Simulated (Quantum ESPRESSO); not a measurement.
# TiAu: energy over the lowest against total spin moment, fitted and tested on a withheld row

System: TiAu, 1 Ti and 1 Au in the cell, space group Pm-3m. Cell as run: a = 3.254, b = 3.254, c = 3.254 Å, angles 90.0, 90.0, 90.0°, 2 atoms. From the study “TiAu: energy against a fixed spin moment”.

Method: PBE; plane waves with GBRV 1.5 PBE potentials (Quantum ESPRESSO 7.5). Settings shared by all rows: cutoff 544.23 eV, 8×8×8 k-mesh, fermi-dirac occupations, smearing width 0.1 eV. The cell holds one seeded atom, so opposed orders, which may lie lower, cannot form in it.

Computed values, one withheld:

```csv
total spin moment (μB a cell),energy over the lowest (meV a cell)
0,?
0.25,14.01
0.5,7.98
0.749,1.62
0.89876,0.00
0.999,1.04
1.249,17.39
1.499,55.63
```

Choose a law, fit it, and give the withheld energy over the lowest (total spin moment = 0 μB a cell).

**Law.** Time reversal makes the energy at fixed moment even in the moment, so it is expanded as a Landau series in M². In symbols, E = c0 + c2 M² + c4 M⁴ + c6 M⁶, with energy over the lowest in meV a cell.

**Fit.** Least squares on 7 rows gives c0 = 17.0653, c2 = -45.746, c4 = 32.229 and c6 = -1.8769.

```csv
total spin moment (μB a cell),computed,fit,computed − fit
0.25,14.01,14.332,-0.322
0.5,7.98,7.614,0.366
0.749,1.62,1.214,0.406
0.89876,0.00,0.153,-0.153
0.999,1.04,1.645,-0.605
1.249,17.39,17.009,0.381
1.499,55.63,55.705,-0.075
```

The fit has a minimum at M = 0.872 μB a cell. Its quadratic term is negative, which makes M = 0 a maximum of the fitted curve.

**Prediction.** At total spin moment = 0 μB a cell the law predicts 17.065 meV a cell. The computed value is 16.39 meV a cell, 0.675 below the prediction (4.0 % of it). The row lies beyond the fitted rows, so this is an extrapolation. The miss is 1.8 times the rms residual of the fit, 0.367.

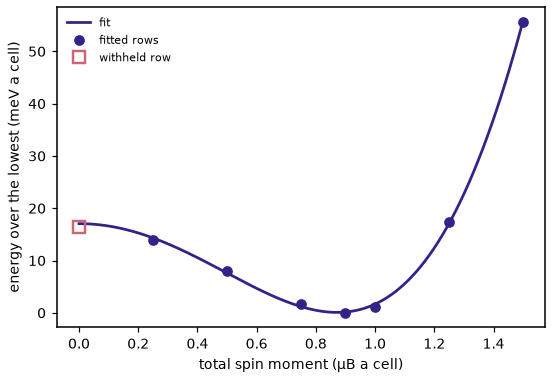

The rows, the fitted law and the withheld row.

Measured cost of this study's runs, whether or not they are used above (Quantum ESPRESSO's pw.x, SCF, PBE, spin-polarised, TiAu, 2 atoms, k-mesh 8×8×8, cutoff 544.2 eV): 8 runs, 12 to 16 s each, on 2 MPI ranks of Intel Xeon Platinum 8488C (Sapphire Rapids), shared host.

[Logs and program files are shortened in this print: banners, set-up blocks, solver, clock and traceback lines can be left out without a mark of their own.]

[Logs are printed without paths, hosts, clocks, repeated set-up lines and the standing remarks that a program may print on its own settings, such as how far it seeks lower states.]

[Hosts, paths, dates, database ids (printed as entryN), source tags and the programs' standing remarks are cut or masked in the printed files.]

[Where a cell is said to come from a database of computed structures, the database is the Materials Project.]
